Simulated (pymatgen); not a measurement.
# X-ray and neutron powder patterns of SiO₂

SiO₂ (space group P4₂/mcm, No. 132), a = 8.234 Å and c = 5.561 Å (computed by DFT). The two patterns below are simulations from the same structure, for Mo Kα radiation (0.7107 Å) and neutrons of 2.0775 Å (without magnetic scattering). The axis Q = 4π sin θ/λ doesn’t depend on the wavelength, so lines of the same planes stand at the same place.

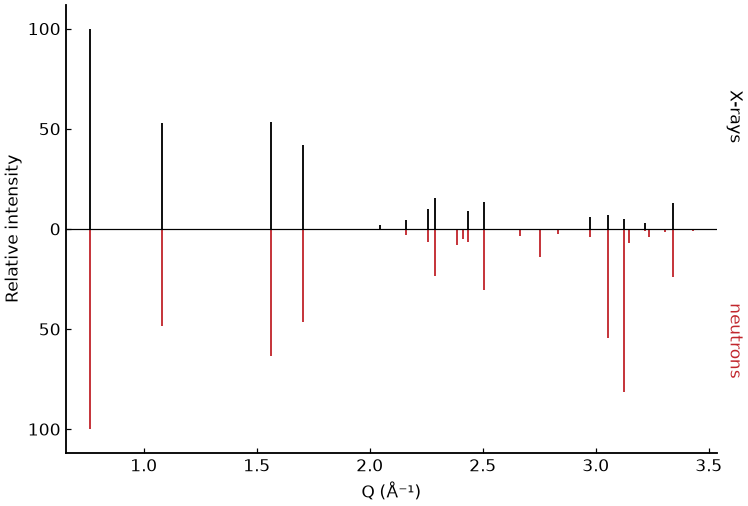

(100), at d = 8.234 Å, is the strongest line with both in the range shown. (222) goes from 5 % with X-rays to 81 % with neutrons. X-rays scatter from electrons, so Si with 14 of them outweighs O with 8, and the atoms' scattering falls off towards high Q. Neutrons scatter from nuclei, without such a fall-off, and with scattering lengths that have nothing to do with the number of electrons: 4.1 fm for Si and 5.8 fm for O. The X-ray pattern was computed with B factors of 1.9 to 2.1 Å², the neutron pattern with the atoms at rest. Both patterns are scaled to their strongest line in the range shown; lines under about 2 % are missing. SiO₂ normally takes another structure (P3₁21).

Wall times of the underlying runs (pymatgen, SiO2), all on 1 thread of Arm Neoverse N1, shared host:

| run | wall time |
| --- | --- |
| X-ray powder pattern | 2.7 s |
| neutron powder pattern | 2.7 s |
